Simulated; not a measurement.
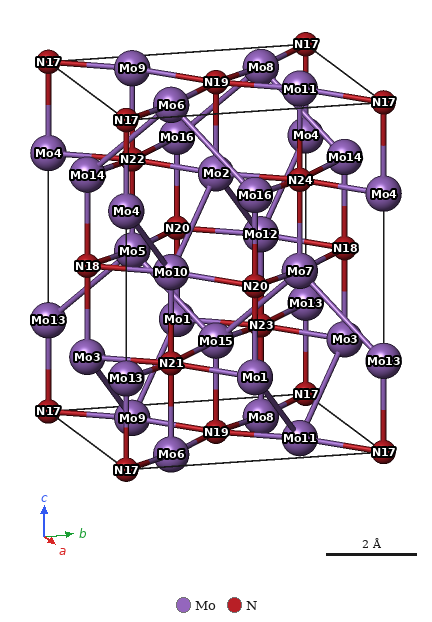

Figure 1. The starting structure (ball-and-stick view of the cell of the calculation, seen slightly off an axis; atoms are numbered from 1 in the order of the input). An atom can appear more than once, as a periodic image.

# Mo₂N: molecular dynamics (part 1 of 3)

System: Mo₂N (I4₁/amd, 24 atoms in the cell).
Method: DFT PBE, scalar-relativistic, plane waves, PAW, no spin polarisation.

The structure derives from an entry of the Crystallography Open Database. It belongs to a series of runs on one base structure; here: dynamics (NVT, Langevin thermostat) at 450 K, volume × 1.0. Figures and captions count atoms from 1; the log counts them from 0 in places.

## Output
```
Warning: md: disabling space-group detection — thermal motion breaks the input geometry's symmetry, so no spatial operation reduces the k-mesh or symmetrises the density; time reversal is kept, so that k and −k are solved as one point where they differ and the mesh holds both, and exact exchange and, on two spinor components, a DFT+U term hold to it where the run has them: on two components no moment then forms, and a state that bears one, which a typed moment (crystal.atoms[].spin; refused beside efield: under a hybrid functional) reaches, can lie lower, under hf by electronvolts; crystal.symmetry.detect: false (a key that needs symmetry detection or time reversal refuses this as the deck is read) with time_reversal: false beside it drops time reversal too
Warning: output.stress: scf.convergence.dr2_threshold = 1e-7 eV (the SCF's general default) is looser than the 2.4e-9 eV advised for a printed stress (1e-10 eV for each atom of the cell: 24). What an SCF threshold leaves in a stress goes as its square root, and in the free energy as the threshold itself, and one threshold admits the most on a small cell: of the crystals measured, under no hybrid functional and no lock of the moments, on runs that ended without the residual-converged pass, on stresses that held no estimate of that error, the worst erred by over 100 MPa in a component at 1e-7 eV an atom and by under 5 at 1e-10. Set scf.convergence.dr2_threshold to 2.4e-9 eV or tighter. The threshold is an SCF's pass mark: one that does not reach it within its budget of iterations ends unconverged, or closes short of it on a stop that the run arms, and scf.convergence.dr2_threshold's page says what that costs each kind of run
Engine: dft, aarch64-unknown-linux-gnu
Pseudopotentials: kind: paw
Pseudopotential: Mo, paw, valence charge 14, recommended cutoff 420 eV (normal), Mo.paw
Pseudopotential: N, paw, valence charge 5, recommended cutoff 420 eV (normal), N.paw
Functional definition: PBE
  parameter kappa = 0.804
  parameter beta = 0.06672455060314922
  exchange = pbe_x(kappa = kappa, mu = beta*pi^2/3)
  correlation = pbe_c(beta = beta)
Crystal: 24 atoms, lattice volume = 290.532 Å³
Basis set: ecut = 420 eV, 5695 PW (Γ), exchange–correlation on 90×90×108 points (8 copies of the dense FFT grid, shifted against one another)
Bands: 159, of which v1, the nominal top of the filled ones, is band 132 counted from 1 (131 counted from 0)
Symmetry: 1 space group operations
k-points: 16 of 32 (time reversal used)
Non-local potential: Mo, projectors of the file, l = 0: 3, l = 1: 2, l = 2: 2, l = 3: 1
Non-local potential: N, projectors of the file, l = 0: 2, l = 1: 2, l = 2: 1
PAW form: soft (Blöchl's): semilocal exchange-correlation on the pseudo side does not see the compensation charge
PAW one-centre angular grid: Mo, 590 points (default); XC on 64 Gauss nodes
PAW one-centre angular grid: N, 110 points (default); XC on 64 Gauss nodes
Initial density: superposition of atomic densities (neutral atoms: chi_scale 0, normalization atom), corrected by the library's trained network
Initial wavefunctions: pseudopotential atomic-orbital guess
Functional: x = pbe(κ = 0.804, μ = 0.2195149727645171), c = pbe(β = 0.06672455060314922)
SCF iter   1: F=—  HF=-82375.094531 eV  |F-HF|=—  |Δ(HF+E_count)|=         —  Δρ=4.70e-3  dr2=2.89e-2  ethr=1.77e-3  ⟨swp⟩=5.2  Hψ=8572  notcnv=0  defer=36
preconditioner: auto → Kerker (q_TF=auto, 2.685 Å⁻¹)  [metal: Δε(μ)=0.038 eV  Ē_g=6.944 eV  σ=0.050 eV  W_gap=0.19  n_scr=98 (ndim 8)  ℏωp=25.4 eV  f_vac=0.000  D(μ)=22.88/eV (n_scr^D=268)]
SCF iter   2: F=—  HF=-82375.102239 eV  |F-HF|=—  |Δ(HF+E_count)|=   7.71e-3  Δρ=2.59e-3  dr2=7.69e-3  ethr=1.10e-5  ⟨swp⟩=2.2  Hψ=4124  notcnv=0  defer=36
SCF iter   3: F=—  HF=-82375.106239 eV  |F-HF|=—  |Δ(HF+E_count)|=   4.00e-3  Δρ=4.38e-4  dr2=4.07e-4  ethr=2.91e-6  ⟨swp⟩=2.0  Hψ=3388  notcnv=0  defer=36
SCF iter   4: F=—  HF=-82375.106285 eV  |F-HF|=—  |Δ(HF+E_count)|=   4.56e-5  Δρ=9.28e-5  dr2=1.66e-5  ethr=1.54e-7  ⟨swp⟩=2.0  Hψ=3440  notcnv=0  defer=36
SCF iter   5: F=—  HF=-82375.106296 eV  |F-HF|=—  |Δ(HF+E_count)|=   1.12e-5  Δρ=1.69e-5  dr2=4.31e-7  ethr=6.28e-9  ⟨swp⟩=2.0  Hψ=4232  notcnv=0  defer=36
SCF iter   6: F=-82375.106296 eV  HF=-82375.106296 eV  |F-HF|=6.23e-9  |Δ(HF+E_count)|=   1.81e-7  Δρ=3.01e-6  dr2=1.64e-8  ethr=3.79e-11  ⟨swp⟩=4.0  Hψ=7844  notcnv=0
SCF 1 converged in 6 iterations: F = -82375.106296 eV  dr2 = 1.64e-8
  greatest PAW one-centre occupation: 0.998 electrons in one spin orbital (limit 2), on the Mo atom at site 12 (counted from 0), in its partial waves of l = 0
md step     0: t =     0.00 fs  T =   431.3 K  F+E_penalty+E_count = -82375.10629601 eV  E_kin = 1.337841 eV  P_inst = 0.3783 GPa  (6 SCF iters)
Initial density: handed on by an earlier stage of this run
Initial wavefunctions: those handed on with the density
iter 1 solved again at ethr=1.23e-5 eV; its pass at ethr=3.10e-3 eV (dr2=3.25e-2 eV) is discarded
SCF iter   1: F=—  HF=-82375.092030 eV  |F-HF|=—  |Δ(HF+E_count)|=         —  Δρ=2.25e-3  dr2=3.06e-2  ethr=1.23e-5  ⟨swp⟩=2.7  Hψ=11337  notcnv=0  defer=3
preconditioner: auto → Kerker (q_TF=auto, 2.685 Å⁻¹)  [metal: Δε(μ)=0.004 eV  Ē_g=6.947 eV  σ=0.050 eV  W_gap=0.02  n_scr=98 (ndim 8)  ℏωp=25.4 eV  f_vac=0.000  D(μ)=22.85/eV (n_scr^D=260)]
SCF iter   2: F=—  HF=-82375.089939 eV  |F-HF|=—  |Δ(HF+E_count)|=   2.09e-3  Δρ=1.28e-3  dr2=1.05e-2  ethr=1.16e-5  ⟨swp⟩=1.0  Hψ=2544  notcnv=0
SCF iter   3: F=—  HF=-82375.088788 eV  |F-HF|=—  |Δ(HF+E_count)|=   1.15e-3  Δρ=1.87e-4  dr2=2.32e-4  ethr=4.00e-6  ⟨swp⟩=1.6  Hψ=2840  notcnv=0
SCF iter   4: F=—  HF=-82375.088760 eV  |F-HF|=—  |Δ(HF+E_count)|=   2.80e-5  Δρ=5.49e-5  dr2=1.44e-5  ethr=8.79e-8  ⟨swp⟩=2.0  Hψ=3343  notcnv=0
SCF iter   5: F=—  HF=-82375.088825 eV  |F-HF|=—  |Δ(HF+E_count)|=   6.50e-5  Δρ=2.08e-5  dr2=2.31e-6  ethr=5.45e-9  ⟨swp⟩=2.1  Hψ=4317  notcnv=0
SCF iter   6: F=—  HF=-82375.088824 eV  |F-HF|=—  |Δ(HF+E_count)|=   2.78e-7  Δρ=4.09e-6  dr2=1.07e-7  ethr=8.76e-10  ⟨swp⟩=2.0  Hψ=3533  notcnv=0
SCF iter   7: F=-82375.088824 eV  HF=-82375.088824 eV  |F-HF|=2.30e-9  |Δ(HF+E_count)|=   8.93e-9  Δρ=1.10e-6  dr2=3.97e-9  ethr=3.79e-11  ⟨swp⟩=3.8  Hψ=6954  notcnv=0
SCF 2 converged in 7 iterations: F = -82375.088824 eV  dr2 = 3.97e-9
  greatest PAW one-centre occupation: 0.998 electrons in one spin orbital (limit 2), on the Mo atom at site 4 (counted from 0), in its partial waves of l = 0
md step     1: t =     2.00 fs  T =   442.2 K  F+E_penalty+E_count = -82375.08882436 eV  E_kin = 1.371789 eV  P_inst = 0.4630 GPa  (7 SCF iters)
[... from here on the SCF iterations and repeated set-up lines of each step are left out, up to the last step ...]
SCF 3 converged in 6 iterations: F = -82375.036780 eV  dr2 = 9.52e-8
md step     2: t =     4.00 fs  T =   393.3 K  F+E_penalty+E_count = -82375.03678021 eV  E_kin = 1.220203 eV  P_inst = 0.5616 GPa  (6 SCF iters)
SCF 4 converged in 6 iterations: F = -82374.954667 eV  dr2 = 7.19e-8
md step     3: t =     6.00 fs  T =   396.3 K  F+E_penalty+E_count = -82374.95466727 eV  E_kin = 1.229426 eV  P_inst = 0.7715 GPa  (6 SCF iters)
SCF 5 converged in 6 iterations: F = -82374.855962 eV  dr2 = 6.14e-8
md step     4: t =     8.00 fs  T =   374.5 K  F+E_penalty+E_count = -82374.85596162 eV  E_kin = 1.161929 eV  P_inst = 0.9717 GPa  (6 SCF iters)
SCF 6 converged in 5 iterations: F = -82374.757681 eV  dr2 = 2.45e-8
md step     5: t =    10.00 fs  T =   369.5 K  F+E_penalty+E_count = -82374.75768145 eV  E_kin = 1.146395 eV  P_inst = 1.1891 GPa  (5 SCF iters)
SCF 7 converged in 5 iterations: F = -82374.666154 eV  dr2 = 2.21e-8
md step     6: t =    12.00 fs  T =   351.0 K  F+E_penalty+E_count = -82374.66615419 eV  E_kin = 1.088847 eV  P_inst = 1.3807 GPa  (5 SCF iters)
SCF 8 converged in 5 iterations: F = -82374.591948 eV  dr2 = 3.17e-8
md step     7: t =    14.00 fs  T =   345.1 K  F+E_penalty+E_count = -82374.59194808 eV  E_kin = 1.070703 eV  P_inst = 1.5600 GPa  (5 SCF iters)
SCF 9 converged in 5 iterations: F = -82374.544884 eV  dr2 = 1.67e-8
md step     8: t =    16.00 fs  T =   287.7 K  F+E_penalty+E_count = -82374.54488415 eV  E_kin = 0.892508 eV  P_inst = 1.6354 GPa  (5 SCF iters)
SCF 10 converged in 5 iterations: F = -82374.522815 eV  dr2 = 3.31e-8
md step     9: t =    18.00 fs  T =   292.9 K  F+E_penalty+E_count = -82374.52281485 eV  E_kin = 0.908715 eV  P_inst = 1.7264 GPa  (5 SCF iters)
SCF 11 converged in 6 iterations: F = -82374.511719 eV  dr2 = 9.38e-9
md step    10: t =    20.00 fs  T =   319.1 K  F+E_penalty+E_count = -82374.51171906 eV  E_kin = 0.989850 eV  P_inst = 1.8185 GPa  (6 SCF iters)
SCF 12 converged in 5 iterations: F = -82374.501806 eV  dr2 = 3.73e-8
md step    11: t =    22.00 fs  T =   310.7 K  F+E_penalty+E_count = -82374.50180553 eV  E_kin = 0.963765 eV  P_inst = 1.8613 GPa  (5 SCF iters)
SCF 13 converged in 5 iterations: F = -82374.485921 eV  dr2 = 3.72e-8
md step    12: t =    24.00 fs  T =   326.4 K  F+E_penalty+E_count = -82374.48592083 eV  E_kin = 1.012625 eV  P_inst = 1.9274 GPa  (5 SCF iters)
SCF 14 converged in 5 iterations: F = -82374.456261 eV  dr2 = 4.15e-8
md step    13: t =    26.00 fs  T =   349.6 K  F+E_penalty+E_count = -82374.45626053 eV  E_kin = 1.084489 eV  P_inst = 2.0245 GPa  (5 SCF iters)
SCF 15 converged in 5 iterations: F = -82374.405162 eV  dr2 = 2.64e-8
md step    14: t =    28.00 fs  T =   328.4 K  F+E_penalty+E_count = -82374.40516159 eV  E_kin = 1.018683 eV  P_inst = 2.1147 GPa  (5 SCF iters)
SCF 16 converged in 5 iterations: F = -82374.331280 eV  dr2 = 4.69e-8
md step    15: t =    30.00 fs  T =   329.0 K  F+E_penalty+E_count = -82374.33127975 eV  E_kin = 1.020610 eV  P_inst = 2.2593 GPa  (5 SCF iters)
SCF 17 converged in 5 iterations: F = -82374.255756 eV  dr2 = 1.94e-8
md step    16: t =    32.00 fs  T =   297.8 K  F+E_penalty+E_count = -82374.25575597 eV  E_kin = 0.923956 eV  P_inst = 2.3321 GPa  (5 SCF iters)
SCF 18 converged in 5 iterations: F = -82374.182373 eV  dr2 = 1.86e-8
md step    17: t =    34.00 fs  T =   291.2 K  F+E_penalty+E_count = -82374.18237295 eV  E_kin = 0.903515 eV  P_inst = 2.4055 GPa  (5 SCF iters)
SCF 19 converged in 5 iterations: F = -82374.106331 eV  dr2 = 2.13e-8
md step    18: t =    36.00 fs  T =   256.3 K  F+E_penalty+E_count = -82374.10633051 eV  E_kin = 0.794958 eV  P_inst = 2.4414 GPa  (5 SCF iters)
SCF 20 converged in 5 iterations: F = -82374.044905 eV  dr2 = 2.11e-8
md step    19: t =    38.00 fs  T =   247.2 K  F+E_penalty+E_count = -82374.04490497 eV  E_kin = 0.767008 eV  P_inst = 2.4668 GPa  (5 SCF iters)
SCF 21 converged in 6 iterations: F = -82374.004283 eV  dr2 = 1.32e-8
md step    20: t =    40.00 fs  T =   240.1 K  F+E_penalty+E_count = -82374.00428314 eV  E_kin = 0.744945 eV  P_inst = 2.4554 GPa  (6 SCF iters)
SCF 22 converged in 5 iterations: F = -82373.993943 eV  dr2 = 4.54e-8
md step    21: t =    42.00 fs  T =   272.1 K  F+E_penalty+E_count = -82373.99394280 eV  E_kin = 0.844220 eV  P_inst = 2.4315 GPa  (5 SCF iters)
SCF 23 converged in 5 iterations: F = -82374.020560 eV  dr2 = 5.12e-8
md step    22: t =    44.00 fs  T =   305.9 K  F+E_penalty+E_count = -82374.02055972 eV  E_kin = 0.948826 eV  P_inst = 2.3226 GPa  (5 SCF iters)
SCF 24 converged in 5 iterations: F = -82374.060969 eV  dr2 = 5.03e-8
md step    23: t =    46.00 fs  T =   366.5 K  F+E_penalty+E_count = -82374.06096889 eV  E_kin = 1.136941 eV  P_inst = 2.2019 GPa  (5 SCF iters)
SCF 25 converged in 5 iterations: F = -82374.098338 eV  dr2 = 3.63e-8
md step    24: t =    48.00 fs  T =   327.8 K  F+E_penalty+E_count = -82374.09833805 eV  E_kin = 1.016861 eV  P_inst = 1.9874 GPa  (5 SCF iters)
SCF 26 converged in 5 iterations: F = -82374.128329 eV  dr2 = 1.94e-8
md step    25: t =    50.00 fs  T =   332.7 K  F+E_penalty+E_count = -82374.12832880 eV  E_kin = 1.032158 eV  P_inst = 1.8531 GPa  (5 SCF iters)
SCF 27 converged in 5 iterations: F = -82374.135670 eV  dr2 = 2.31e-8
md step    26: t =    52.00 fs  T =   316.3 K  F+E_penalty+E_count = -82374.13567008 eV  E_kin = 0.981257 eV  P_inst = 1.7447 GPa  (5 SCF iters)
SCF 28 converged in 5 iterations: F = -82374.118679 eV  dr2 = 1.22e-8
md step    27: t =    54.00 fs  T =   283.2 K  F+E_penalty+E_count = -82374.11867904 eV  E_kin = 0.878692 eV  P_inst = 1.6718 GPa  (5 SCF iters)
SCF 29 converged in 5 iterations: F = -82374.086766 eV  dr2 = 3.07e-8
md step    28: t =    56.00 fs  T =   302.7 K  F+E_penalty+E_count = -82374.08676639 eV  E_kin = 0.938987 eV  P_inst = 1.7025 GPa  (5 SCF iters)
SCF 30 converged in 5 iterations: F = -82374.041984 eV  dr2 = 3.32e-8
md step    29: t =    58.00 fs  T =   291.5 K  F+E_penalty+E_count = -82374.04198421 eV  E_kin = 0.904258 eV  P_inst = 1.7454 GPa  (5 SCF iters)
SCF 31 converged in 6 iterations: F = -82373.981305 eV  dr2 = 3.76e-8
md step    30: t =    60.00 fs  T =   310.2 K  F+E_penalty+E_count = -82373.98130549 eV  E_kin = 0.962220 eV  P_inst = 1.8609 GPa  (6 SCF iters)
SCF 32 converged in 5 iterations: F = -82373.917766 eV  dr2 = 3.81e-8
md step    31: t =    62.00 fs  T =   286.2 K  F+E_penalty+E_count = -82373.91776569 eV  E_kin = 0.887830 eV  P_inst = 1.9343 GPa  (5 SCF iters)
SCF 33 converged in 5 iterations: F = -82373.864184 eV  dr2 = 3.78e-8
md step    32: t =    64.00 fs  T =   267.0 K  F+E_penalty+E_count = -82373.86418423 eV  E_kin = 0.828321 eV  P_inst = 1.9957 GPa  (5 SCF iters)
SCF 34 converged in 5 iterations: F = -82373.831734 eV  dr2 = 7.07e-8
md step    33: t =    66.00 fs  T =   265.4 K  F+E_penalty+E_count = -82373.83173355 eV  E_kin = 0.823453 eV  P_inst = 2.0494 GPa  (5 SCF iters)
SCF 35 converged in 5 iterations: F = -82373.830634 eV  dr2 = 3.18e-8
md step    34: t =    68.00 fs  T =   265.6 K  F+E_penalty+E_count = -82373.83063439 eV  E_kin = 0.823843 eV  P_inst = 2.0569 GPa  (5 SCF iters)
SCF 36 converged in 5 iterations: F = -82373.847321 eV  dr2 = 4.23e-8
md step    35: t =    70.00 fs  T =   266.6 K  F+E_penalty+E_count = -82373.84732124 eV  E_kin = 0.827105 eV  P_inst = 2.0198 GPa  (5 SCF iters)
SCF 37 converged in 5 iterations: F = -82373.872034 eV  dr2 = 4.44e-8
md step    36: t =    72.00 fs  T =   265.8 K  F+E_penalty+E_count = -82373.87203358 eV  E_kin = 0.824553 eV  P_inst = 1.9619 GPa  (5 SCF iters)
SCF 38 converged in 5 iterations: F = -82373.901693 eV  dr2 = 3.05e-8
md step    37: t =    74.00 fs  T =   293.2 K  F+E_penalty+E_count = -82373.90169311 eV  E_kin = 0.909561 eV  P_inst = 1.9468 GPa  (5 SCF iters)
SCF 39 converged in 5 iterations: F = -82373.929144 eV  dr2 = 3.49e-8
md step    38: t =    76.00 fs  T =   334.9 K  F+E_penalty+E_count = -82373.92914417 eV  E_kin = 1.038919 eV  P_inst = 1.9592 GPa  (5 SCF iters)
SCF 40 converged in 5 iterations: F = -82373.955710 eV  dr2 = 2.69e-8
md step    39: t =    78.00 fs  T =   342.3 K  F+E_penalty+E_count = -82373.95570988 eV  E_kin = 1.061819 eV  P_inst = 1.9209 GPa  (5 SCF iters)
SCF 41 converged in 6 iterations: F = -82373.977775 eV  dr2 = 6.31e-8
md step    40: t =    80.00 fs  T =   338.4 K  F+E_penalty+E_count = -82373.97777476 eV  E_kin = 1.049714 eV  P_inst = 1.8758 GPa  (6 SCF iters)
iter 1 solved again at ethr=8.05e-6 eV; its pass at ethr=3.10e-3 eV (dr2=2.13e-2 eV) is discarded
SCF iter   1: F=—  HF=-82373.995578 eV  |F-HF|=—  |Δ(HF+E_count)|=         —  Δρ=1.99e-3  dr2=2.13e-2  ethr=8.05e-6  ⟨swp⟩=2.6  Hψ=11316  notcnv=0  defer=1
preconditioner: auto → Kerker (q_TF=auto, 2.685 Å⁻¹)  [metal: Δε(μ)=0.012 eV  Ē_g=6.902 eV  σ=0.050 eV  W_gap=0.06  n_scr=98 (ndim 8)  ℏωp=25.4 eV  f_vac=0.000  D(μ)=15.39/eV (n_scr^D=134)]
SCF iter   2: F=—  HF=-82373.993882 eV  |F-HF|=—  |Δ(HF+E_count)|=   1.70e-3  Δρ=1.13e-3  dr2=7.12e-3  ethr=8.05e-6  ⟨swp⟩=1.9  Hψ=2559  notcnv=0  defer=1
SCF iter   3: F=—  HF=-82373.992957 eV  |F-HF|=—  |Δ(HF+E_count)|=   9.24e-4  Δρ=1.69e-4  dr2=1.56e-4  ethr=2.70e-6  ⟨swp⟩=2.2  Hψ=3639  notcnv=0
SCF iter   4: F=—  HF=-82373.992931 eV  |F-HF|=—  |Δ(HF+E_count)|=   2.69e-5  Δρ=4.76e-5  dr2=1.08e-5  ethr=5.90e-8  ⟨swp⟩=2.0  Hψ=3513  notcnv=0
SCF iter   5: F=—  HF=-82373.993135 eV  |F-HF|=—  |Δ(HF+E_count)|=   2.04e-4  Δρ=1.66e-5  dr2=1.40e-6  ethr=4.11e-9  ⟨swp⟩=2.0  Hψ=4102  notcnv=0
SCF iter   6: F=-82373.993134 eV  HF=-82373.993134 eV  |F-HF|=5.10e-8  |Δ(HF+E_count)|=   1.46e-7  Δρ=3.34e-6  dr2=6.80e-8  ethr=3.79e-11  ⟨swp⟩=3.1  Hψ=9186  notcnv=0
SCF 42 converged in 6 iterations: F = -82373.993134 eV  dr2 = 6.80e-8
md step    41: t =    82.00 fs  T =   365.3 K  F+E_penalty+E_count = -82373.99313441 eV  E_kin = 1.133105 eV  P_inst = 1.8849 GPa  (6 SCF iters)
```

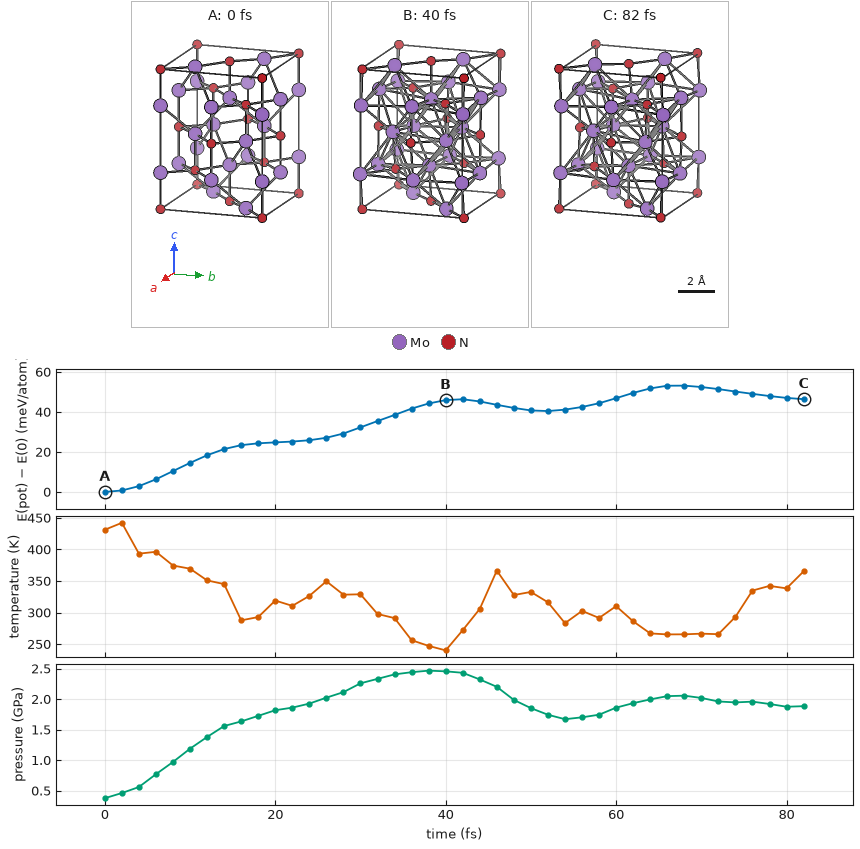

Figure 2. Frames of the molecular dynamics (ball-and-stick, simulation cell, seen slightly off an axis) above the curves, on which the letters mark them. The trajectory kept here has 42 frames over 82 fs. The temperature starts at 431 K, ranges from 240 to 442 K and averages 305 K over the second half. The potential energy ends 46.4 meV/atom above its first value. With the common drift removed, the root-mean-square displacement is 0.12 Å, and N21 has moved furthest (0.23 Å).

The PBE dynamics run behind this (24 atoms in its input) took 13 min (wall time) on 4 threads of Arm Neoverse V2, with a peak memory of 1.7 GiB. Command: `dft run input.yaml --threads 4 --pin off --max-ram 9216MiB --backend cpu --events-out ev --progress --plain --runs-dir out`. The host was shared, and the program was a development build.
